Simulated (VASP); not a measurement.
# How the atoms of SnO₂ vibrate

Cassiterite (SnO₂) in the tetragonal space group P4₂/mnm; a = 4.831 Å and c = 3.243 Å. The arrows show how the atoms move in two of the vibrations at the zone centre; half a period later all arrows turn round. Modes computed with PBE in VASP (6 × 6 × 6 k-points), at the computed lattice constants.

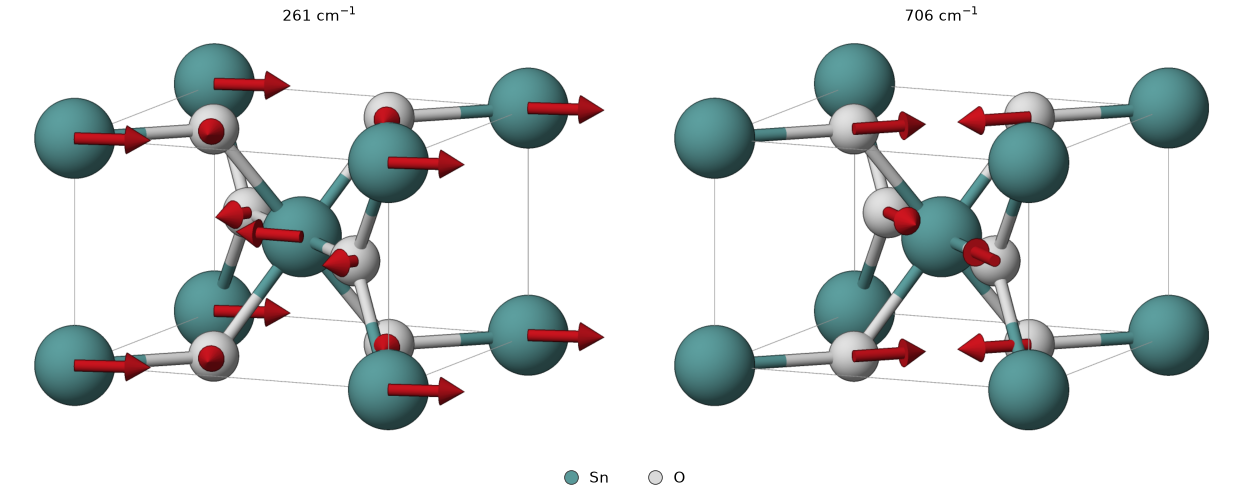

The mode at 261 cm⁻¹ is twofold, so the motion can also point elsewhere; in it Sn has 93 % of the kinetic energy. The mode at 706 cm⁻¹: the Sn atoms stay at rest and the O atoms move.

The run (VASP, finite displacements, PBE, SnO2, 6 atoms, k-mesh 6×6×6, cutoff 520 eV) took 98 s on 8 MPI ranks of Intel Xeon Platinum 8259CL at 2.50GHz (Skylake/Cascade Lake), shared host.
